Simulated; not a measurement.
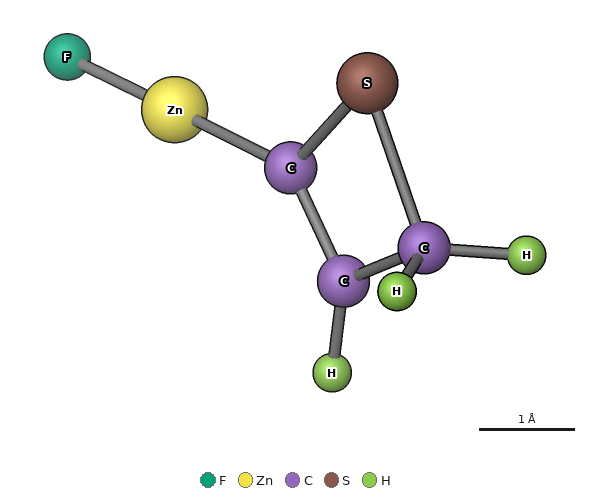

The structure as given in the input (ball-and-stick view, seen at a tilt). Sticks mark near contacts. Bond lengths as drawn: C–C 1.34 to 1.49 Å, C–H 1.08 to 1.09 Å, C–S 1.78 to 1.84 Å, C–Zn 1.89 Å and F–Zn 1.75 Å.

# Single-point calculation of C₃H₃FSZn

- system: C₃H₃FSZn
- method: RKS PBE0-D4/def2-TZVPP

The geometry comes from this level: PBE0-D4/def2-TZVP.

**The program's output**
```
Functional definition: PBE0
  name "PBE0"
  cite "Adamo & Barone, J. Chem. Phys. 110, 6158 (1999) doi:10.1063/1.478522"
  cite "Perdew, Burke & Ernzerhof, Phys. Rev. Lett. 77, 3865 (1996) doi:10.1103/PhysRevLett.77.3865"
  parent pbe
  parameter a = 0.25
  parameter kappa = 0.804
  parameter beta = 0.06672455060314922
  exchange = (1 - a)*pbe_x(kappa = kappa, mu = beta*pi^2/3) + a*exact_x
  correlation = pbe_c(beta = beta)
1772 factors; their error is unknown
mean field evaluation 1: about -65103.1586 eV, gradient 8.6e1 eV
mean field evaluation 2: about -65061.2438 eV, gradient 1.7e2 eV
mean field evaluation 4: about -65117.0303 eV, gradient 1.2e1 eV
mean field evaluation 8: about -65117.2265 eV, gradient 8.3e-2 eV
mean field evaluation 16: about -65117.3244 eV, gradient 1.9e-4 eV
mean field -65117.32442918 eV, -2393.0175346646 hartree, gradient 4.8e-5 eV, S^2 0.000000; 0 other end points of the search recorded, 0 dependent functions left out
reference -65117.32446647 eV, -2393.0175360349 hartree; 38, 38 occupied and 234, 234 virtual orbitals, 1772 factors
Total energy: -65117.52341081 eV, -2393.0248471045 hartree
```

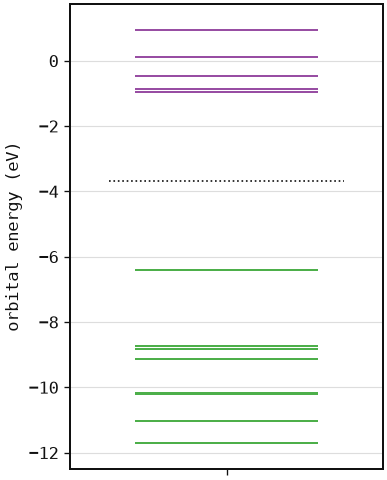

Orbital energies near the frontier; the dotted line parts filled from empty levels, and levels within 0.02 eV of each other stand side by side. Highest filled −6.40 eV, lowest empty −0.96 eV, 5.44 eV apart.

The run was set up as follows.

**Input file**
```yaml
crystal:
  periodic: [false, false, false]
  atoms:
    - {symbol: F, position_ang: [3.152288, -2.752070, -0.547643]}
    - {symbol: Zn, position_ang: [1.893538, -1.584889, -0.225446]}
    - {symbol: C, position_ang: [0.525851, -0.323901, 0.111772]}
    - {symbol: C, position_ang: [-0.575348, 0.065181, -0.555119]}
    - {symbol: C, position_ang: [-1.118856, 1.098658, 0.376430]}
    - {symbol: S, position_ang: [0.300532, 0.772552, 1.498197]}
    - {symbol: H, position_ang: [-0.977905, -0.264525, -1.505976]}
    - {symbol: H, position_ang: [-1.123102, 2.124689, 0.003312]}
    - {symbol: H, position_ang: [-2.076999, 0.864305, 0.844473]}
basis:
  gaussian: {orbitals: def2-TZVPP}
hamiltonian: {xc: pbe0, dispersion: d4}
output: {orbitals: {seedname: orbitals}}
```

Run as:
```bash
dft run in.yaml --threads 4 --pin off --events-out ev --progress --plain --max-ram 10444MiB
```

**Key numbers**

- outcome: converged
- total energy: −65117.5234 eV
- mean-field energy: −65117.3245 eV
- dispersion energy: −0.1989 eV
- SCF solution under orbital rotations: stable
- HOMO: −6.40 eV
- LUMO: −0.96 eV
- hardware: 4 threads of Arm Neoverse V2, 23 GiB of memory available, shared host
- wall time: 4 s (CPU time 15 s)
- peak memory: 0.92 GiB
